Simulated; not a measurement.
# Relaxation around a Lu vacancy in Lu₂Pt₂O₇

A Lu vacancy in Lu₂Pt₂O₇, a crystal with space group Fd3̄m: charge state +1, in a supercell of 21 atoms whose total spin moment was set to 2 μB. The atoms were relaxed with PBEsol.

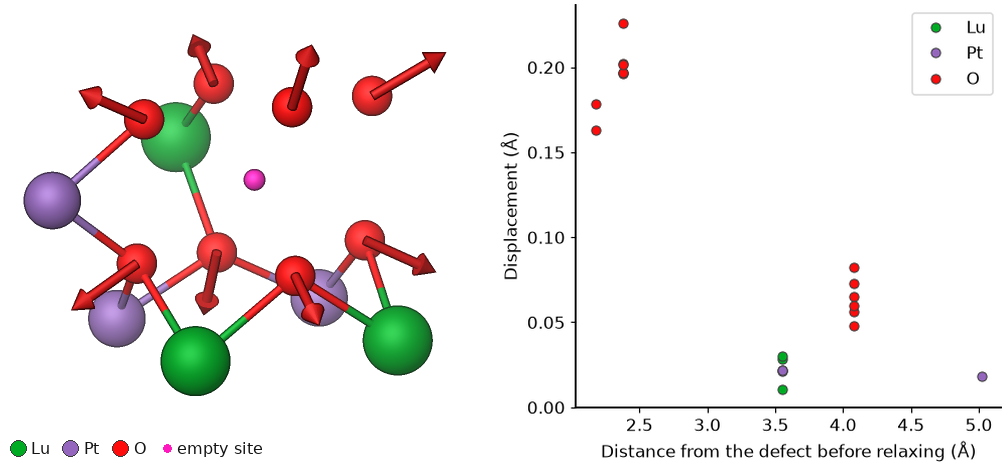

Left: the surroundings of the defect before relaxing, with arrows 7 times as long as the displacements. Right: how far each atom moves.

The nearest neighbours of the empty site are eight O. Their distance from it grows from 2.33 to 2.52 Å on average. The largest displacement is 0.23 Å; beyond 3.6 Å, half the shortest distance between a defect and its periodic image, no atom moves by more than 0.09 Å.

Run time: 60 s on 4 threads of Arm Neoverse V2, shared host (relaxation of atoms, PBEsol, spin-polarised, Lu3Pt4O14, 21 atoms, charge +1, k-mesh 1×1×1, cutoff 420 eV).
